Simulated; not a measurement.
## Field-gradient calculation, with input and output: Si3N4

Si3N4 (P6₃, 14 atoms in the cell), computed with DFT, PBE, plane waves, PAW, no spin polarisation.

The structure derives from an entry of the Crystallography Open Database. Some settings of this run were made unusual or wrong on purpose. Figures and captions count atoms from 1; the log counts them from 0 in places.

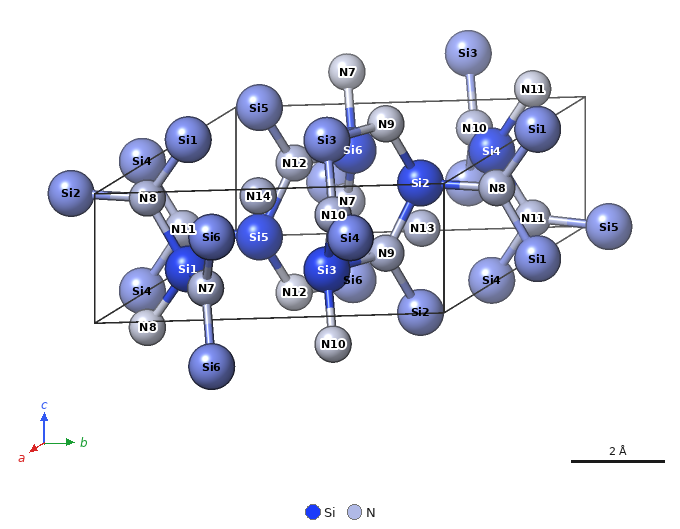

Fig. 1: The input geometry (ball-and-stick view of the cell of the calculation, seen slightly off an axis; neighbours outside the cell are drawn fainter; atoms are numbered from 1 in the order of the input).

## Input
```yaml
crystal:
  lattice:
    - [7.595, 0.0, 0.0]
    - [-3.7975, 6.5774629417, 0.0]
    - [0.0, 0.0, 2.9023]
  atoms:
    - { symbol: Si, position: [0.7687, 0.1744, 0.25] }
    - { symbol: Si, position: [0.5943, 0.7687, 0.75] }
    - { symbol: Si, position: [0.8256, 0.5943, 0.25] }
    - { symbol: Si, position: [0.2313, 0.8256, 0.75] }
    - { symbol: Si, position: [0.4057, 0.2313, 0.25] }
    - { symbol: Si, position: [0.1744, 0.4057, 0.75] }
    - { symbol: "N", position: [0.0297, 0.3295, 0.265] }
    - { symbol: "N", position: [0.7002, 0.0297, 0.765] }
    - { symbol: "N", position: [0.6705, 0.7002, 0.265] }
    - { symbol: "N", position: [0.9703, 0.6705, 0.765] }
    - { symbol: "N", position: [0.2998, 0.9703, 0.265] }
    - { symbol: "N", position: [0.3295, 0.2998, 0.765] }
    - { symbol: "N", position: [0.3333333333, 0.6666666667, 0.2344] }
    - { symbol: "N", position: [0.6666666667, 0.3333333333, 0.7344] }
kpoints:
  mp_grid: { grid: [4, 4, 10] }
scf:
  occupations: { method: fermi_dirac, width: 0.02 }
  max_iter: 75
hamiltonian:
  xc: pbe
  pseudopotentials: { kind: paw, frozen_core: stored }
output:
  forces: true
  stress: true
  populations: true
  efg: { quadrupole_moments_barn: { "N": 0.02044 } }
basis:
  ecutwfc: "80 eV"
```

Launched with:
```bash
dft run input.yaml --threads 4 --pin off --max-ram 8192MiB --backend cpu --events-out ev --progress --plain --runs-dir out
```

## The program's output
```
Warning: basis.ecutwfc = 80 eV is below the records' recommended 420 eV, and the density's cutoff is lower with it unless basis.ecutrho_ratio is high enough to keep the records' density cutoff: compare with a run at a higher cutoff
Engine: dft, x86_64-unknown-linux-gnu
Pseudopotentials: kind: paw
Pseudopotential: Si, paw, valence charge 4, recommended cutoff 420 eV (normal), Si.paw
Pseudopotential: N, paw, valence charge 5, recommended cutoff 420 eV (normal), N.paw
Functional definition: PBE
  parameter kappa = 0.804
  parameter beta = 0.06672455060314922
  exchange = pbe_x(kappa = kappa, mu = beta*pi^2/3)
  correlation = pbe_c(beta = beta)
Crystal: 14 atoms, lattice volume = 144.987 Å³
Basis set: ecut = 80 eV, 221 PW (Γ), exchange–correlation on 48×48×18 points (8 copies of the dense FFT grid, shifted against one another)
Bands: 46, of which v1, the nominal top of the filled ones, is band 32 counted from 1 (31 counted from 0)
Symmetry: 6 space group operations
Space group: P63 (ITA 173), of the structure as read, at distance tolerance 5.3e-5 Å
k-points: 24 of 160 (time reversal used)
Non-local potential: Si, projectors of the file, l = 0: 2, l = 1: 2, l = 2: 2
Non-local potential: N, projectors of the file, l = 0: 2, l = 1: 2, l = 2: 1
PAW form: soft (Blöchl's): semilocal exchange-correlation on the pseudo side does not see the compensation charge
PAW one-centre angular grid: Si, 110 points (default); XC on 64 Gauss nodes
PAW one-centre angular grid: N, 110 points (default); XC on 64 Gauss nodes
Initial density: superposition of atomic densities (neutral atoms: chi_scale 0, normalization atom), corrected by the library's trained network
Initial wavefunctions: pseudopotential atomic-orbital guess
Functional: x = pbe(κ = 0.804, μ = 0.2195149727645171), c = pbe(β = 0.06672455060314922)
SCF iter   1: F=—  HF=-6729.198457 eV  |F-HF|=—  |Δ(HF+E_count)|=         —  Δρ=3.49e-1  dr2=1.53e2  ethr=1.77e-3  ⟨swp⟩=7.8  Hψ=5277  notcnv=0  defer=34
preconditioner: auto → LDOS  [metal: Δε(μ)=0.012 eV  Ē_g=13.076 eV  σ=0.020 eV  W_gap=0.15  n_scr=32 (ndim 8)  ℏωp=24.7 eV  f_vac=0.032  D(μ)=5.09/eV (n_scr^D=32)  β→1.0]
SCF iter   2: F=—  HF=-6652.139258 eV  |F-HF|=—  |Δ(HF+E_count)|=    7.71e1  Δρ=5.73e-2  dr2=3.79e0  ethr=1.77e-3  ⟨swp⟩=4.3  Hψ=3630  notcnv=0  defer=160
SCF iter   3: F=—  HF=-6651.614293 eV  |F-HF|=—  |Δ(HF+E_count)|=   5.25e-1  Δρ=1.43e-2  dr2=4.52e-1  ethr=1.77e-3  ⟨swp⟩=2.6  Hψ=2218  notcnv=0  defer=173
SCF iter   4: F=—  HF=-6651.428821 eV  |F-HF|=—  |Δ(HF+E_count)|=   1.85e-1  Δρ=2.19e-3  dr2=1.33e-2  ethr=7.06e-4  ⟨swp⟩=2.1  Hψ=1792  notcnv=0  defer=173
SCF iter   5: F=—  HF=-6651.426212 eV  |F-HF|=—  |Δ(HF+E_count)|=   2.61e-3  Δρ=7.24e-4  dr2=3.09e-3  ethr=2.08e-5  ⟨swp⟩=2.2  Hψ=1799  notcnv=0  defer=173
SCF iter   6: F=—  HF=-6651.425419 eV  |F-HF|=—  |Δ(HF+E_count)|=   7.92e-4  Δρ=1.42e-4  dr2=2.49e-5  ethr=4.82e-6  ⟨swp⟩=2.0  Hψ=1524  notcnv=0  defer=173
SCF iter   7: F=—  HF=-6651.416720 eV  |F-HF|=—  |Δ(HF+E_count)|=   8.70e-3  Δρ=8.58e-5  dr2=9.06e-6  ethr=3.89e-8  ⟨swp⟩=2.9  Hψ=2054  notcnv=0  defer=173
SCF iter   8: F=—  HF=-6651.416719 eV  |F-HF|=—  |Δ(HF+E_count)|=   7.63e-7  Δρ=1.65e-5  dr2=3.52e-7  ethr=1.42e-8  ⟨swp⟩=2.3  Hψ=1510  notcnv=0  defer=173
SCF iter   9: F=-6651.416719 eV  HF=-6651.416719 eV  |F-HF|=2.16e-9  |Δ(HF+E_count)|=   7.14e-9  Δρ=2.41e-6  dr2=7.80e-9  ethr=1.56e-10  ⟨swp⟩=13.7  Hψ=5954  notcnv=0
SCF 1 converged in 9 iterations: F = -6651.416719 eV  dr2 = 7.80e-9
  greatest PAW one-centre occupation: 0.926 electrons in one spin orbital (limit 2), on the N atom at site 13 (counted from 0), in its partial waves of l = 0
```

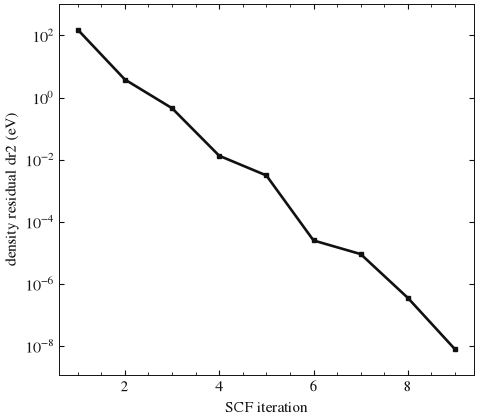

Fig. 2: Convergence of the self-consistent field: density residual dr2 against the SCF iteration. The residual falls at every step.

```
SCF converged after 9 iterations
Free energy (F): -6651.416719 eV
Harris-Foulkes:  -6651.416719 eV  (|F-HF|=2.16e-9)
Internal energy: -6651.415088 eV  (E = F + TS)
E sigma→0 (E₀):  -6651.415903 eV
Entropy (-TS):   -0.001631 eV (-0.116 meV/atom)
Fermi energy:    11.609785 eV
--- Per-component energies (eV) ---
  E_band       = 78.450028
  E_kinetic    = 1222.948687
  E_local      = -1338.528498  (includes V_loc(G=0)·N_el)
  E_nonlocal   = 372.773632
  E_hartree    = 409.672378
  E_xc         = -842.400153
  E_vxc        = -932.878594  (∫ρ·V_xc dr)
  E_paw        = -4006.078488  (= ΣΔE_a)
  E_vpaw       = -65.339323  (= ΣTr[D̂ρ^β])
  E_aug_tail   = 0.128041  (compensation charges beyond the density's cutoff)
  E_ewald      = -2469.930686
  E_smearing   = -0.001631  (= −TS)
  E_closure    = -0.000000  (closes the sum)
  Σ components = -6651.416719   (vs F -6651.416719, Δ=0.00e0)
--- Forces (eV/Å), atoms counted from 1 ---
  atom   1  Si    -3.77685415     2.38295313     2.80206215
  atom   2  Si    -3.95212502    -2.07937507     2.80206215
  atom   3  Si    -0.17527087    -4.46232820     2.80206215
  atom   4  Si     3.77685415    -2.38295313     2.80206215
  atom   5  Si     3.95212502     2.07937507     2.80206215
  atom   6  Si     0.17527087     4.46232820     2.80206215
  atom   7  N     -1.17334215    -0.39005526    -2.42064582
  atom   8  N     -0.24887331    -1.21117174    -2.42064582
  atom   9  N      0.92446884    -0.82111648    -2.42064582
  atom  10  N      1.17334215     0.39005526    -2.42064582
  atom  11  N      0.24887331     1.21117174    -2.42064582
  atom  12  N     -0.92446884     0.82111648    -2.42064582
  atom  13  N     -0.00000000    -0.00000000    -1.13909919
  atom  14  N      0.00000000     0.00000000    -1.13909919
  max |Σ_I F_I| component: 1.03e-2 eV/Å
--- Stress (GPa, compression-positive) ---
       75.089852       0.000002       0.000000
       -0.000002      75.089852      -0.000000
        0.000000       0.000000      73.641319
  P = ⅓ Tr σ = 74.6070 GPa (746.070 kbar)
--- PAW observables at the nuclei: V_zz in 10²¹ V/m², potentials from the cell's mean, atoms counted from 1 ---
  atom   1  Si V_zz =    +6.358399   η = 0.5885   by run symmetry: allowed
            electrostatic potential = -1362.244787 V   contact ρ = none
  atom   2  Si V_zz =    +6.358399   η = 0.5885   by run symmetry: allowed
            electrostatic potential = -1362.244787 V   contact ρ = none
  atom   3  Si V_zz =    +6.358399   η = 0.5885   by run symmetry: allowed
            electrostatic potential = -1362.244787 V   contact ρ = none
  atom   4  Si V_zz =    +6.358399   η = 0.5885   by run symmetry: allowed
            electrostatic potential = -1362.244787 V   contact ρ = none
  atom   5  Si V_zz =    +6.358399   η = 0.5885   by run symmetry: allowed
            electrostatic potential = -1362.244787 V   contact ρ = none
  atom   6  Si V_zz =    +6.358399   η = 0.5885   by run symmetry: allowed
            electrostatic potential = -1362.244787 V   contact ρ = none
  atom   7  N  V_zz =    -0.999243   η = 0.2614   by run symmetry: allowed   C_q = -0.4939 MHz
            electrostatic potential = -490.326704 V   contact ρ = none
  atom   8  N  V_zz =    -0.999243   η = 0.2614   by run symmetry: allowed   C_q = -0.4939 MHz
            electrostatic potential = -490.326704 V   contact ρ = none
  atom   9  N  V_zz =    -0.999243   η = 0.2614   by run symmetry: allowed   C_q = -0.4939 MHz
            electrostatic potential = -490.326704 V   contact ρ = none
  atom  10  N  V_zz =    -0.999243   η = 0.2614   by run symmetry: allowed   C_q = -0.4939 MHz
            electrostatic potential = -490.326704 V   contact ρ = none
  atom  11  N  V_zz =    -0.999243   η = 0.2614   by run symmetry: allowed   C_q = -0.4939 MHz
            electrostatic potential = -490.326704 V   contact ρ = none
  atom  12  N  V_zz =    -0.999243   η = 0.2614   by run symmetry: allowed   C_q = -0.4939 MHz
            electrostatic potential = -490.326704 V   contact ρ = none
  atom  13  N  V_zz =    +0.639078   η = 0.0000   by run symmetry: allowed   C_q = +0.3159 MHz
            electrostatic potential = -490.066347 V   contact ρ = none
  atom  14  N  V_zz =    +0.639078   η = 0.0000   by run symmetry: allowed   C_q = +0.3159 MHz
            electrostatic potential = -490.066347 V   contact ρ = none
--- Band table (eV; the first three rows and the last of 24) ---
  k-point 0: bands = ["-14.0181", "-13.1058", "-13.1058", "-12.7843", "-12.7843", "-12.2032", "-10.7824", "-10.4877", "0.4842", "0.9545", "0.9545", "2.4464", "2.4464", "4.7254", "4.8528", "4.8528", "6.1781", "6.3103", "6.3103", "6.4064", "6.4064", "7.2076", "7.3937", "7.3937", "8.0135", "10.0434", "10.3546", "11.0158", "11.0702", "11.0702", "11.5199", "11.5199", "11.6838", "11.7970", "13.9492", "13.9492", "14.6885", "14.7526", "14.7526", "15.0588", "17.5870", "18.0960", "18.0960", "19.5548", "19.5548", "19.6936"]
  k-point 1: bands = ["-13.9536", "-13.0050", "-12.9988", "-12.7438", "-12.7429", "-12.2999", "-10.7431", "-10.5691", "0.4159", "0.9246", "0.9834", "2.3894", "2.4472", "4.5261", "4.6155", "4.6731", "4.8044", "5.7934", "5.8699", "5.9812", "6.0760", "6.0982", "7.0736", "7.4227", "7.4662", "9.0278", "9.7621", "10.7140", "10.9984", "11.0286", "11.5772", "11.7519", "11.8404", "13.2922", "14.8476", "14.9645", "15.4732", "15.4980", "15.6054", "15.6538", "17.4914", "17.7997", "18.1263", "18.2684", "18.4457", "19.2758"]
  k-point 2: bands = ["-13.6417", "-12.9585", "-12.9528", "-12.5747", "-12.5675", "-12.3111", "-10.5966", "-10.5196", "0.4775", "0.8494", "0.9864", "2.2304", "2.3230", "3.2227", "3.9640", "4.1382", "4.3900", "4.6927", "4.9523", "4.9762", "5.6842", "5.8013", "6.6582", "7.1584", "7.2212", "7.3660", "8.4381", "10.6895", "10.7706", "10.8397", "11.7439", "11.8192", "13.7774", "15.1063", "15.2891", "15.4912", "15.7308", "16.0135", "16.3127", "16.4957", "16.6512", "17.2371", "17.2968", "17.5563", "19.3650", "19.4571"]
  k-point 23: bands = ["-12.5760", "-12.5760", "-12.4434", "-12.4434", "-12.3191", "-12.3191", "-10.2193", "-10.2193", "-0.6739", "-0.6739", "0.2138", "0.2138", "0.7536", "0.7536", "2.8638", "2.8638", "3.3809", "3.3809", "4.5082", "4.5082", "4.8758", "4.8758", "7.5490", "7.5490", "8.1833", "8.1833", "8.5114", "8.5114", "10.4191", "10.4191", "10.7897", "10.7897", "12.4391", "12.4391", "13.2326", "13.2326", "15.3319", "15.3319", "16.6046", "16.6046", "17.0818", "17.0818", "17.6482", "17.6482", "18.6610", "18.6610"]
--- Löwdin populations: 14 sites ---
  site symbol       q [e]
     0     Si      2.9321
     1     Si      2.9321
     2     Si      2.9321
     3     Si      2.9321
     4     Si      2.9321
     5     Si      2.9321
     6      N      5.7474
     7      N      5.7474
     8      N      5.7474
     9      N      5.7474
    10      N      5.7474
    11      N      5.7474
    12      N      5.4751
    13      N      5.4751
  spilling = 0.015198 (of n_electrons = 64.000000)
```

## File populations.tsv
```
# site	symbol	l	j	q
# orbitals = lowdin
# n_electrons = 64.000000
# spilling = 0.015198
0	Si	0_3S	-	0.932303
0	Si	1_3P	-	1.999786
1	Si	0_3S	-	0.932303
1	Si	1_3P	-	1.999786
2	Si	0_3S	-	0.932303
2	Si	1_3P	-	1.999786
3	Si	0_3S	-	0.932303
3	Si	1_3P	-	1.999786
4	Si	0_3S	-	0.932303
4	Si	1_3P	-	1.999786
5	Si	0_3S	-	0.932303
5	Si	1_3P	-	1.999786
6	N	0_2S	-	1.613204
6	N	1_2P	-	4.134246
7	N	0_2S	-	1.613204
7	N	1_2P	-	4.134246
8	N	0_2S	-	1.613204
8	N	1_2P	-	4.134246
9	N	0_2S	-	1.613204
9	N	1_2P	-	4.134246
10	N	0_2S	-	1.613204
10	N	1_2P	-	4.134246
11	N	0_2S	-	1.613204
11	N	1_2P	-	4.134246
12	N	0_2S	-	1.847479
12	N	1_2P	-	3.627587
13	N	0_2S	-	1.847479
13	N	1_2P	-	3.627587
```

## What the run reported

```tsv
quantity	value
outcome	converged
space group (tolerance 0.01 Å)	P6₃ (173)
electrons treated	64
free energy	−6651.4167 eV
Fermi energy	11.610 eV
pressure	74.61 GPa
field gradient V_zz (10²¹ V/m²)	Si 6.36, Si 6.36, Si 6.36, Si 6.36, Si 6.36, Si 6.36, N −1.00, N −1.00 (the first 8 of 14 sites)
largest force (length of the vector), held atoms and coordinates included	5.272 eV/Å
hardware	4 threads of Intel Xeon (Granite Rapids), 64 GiB of memory available, shared host
wall time	0.83 s (CPU time 2.5 s)
peak memory	0.35 GiB
```

The input was spoiled on purpose: a cutoff far too low (`basis.ecutwfc`). The plane-wave basis is far from complete, so energies, forces and above all the stress are wrong. The program still converged, but the numbers can't be taken as results for the intended system. Warnings of the run: the cutoff is below the recommended one.
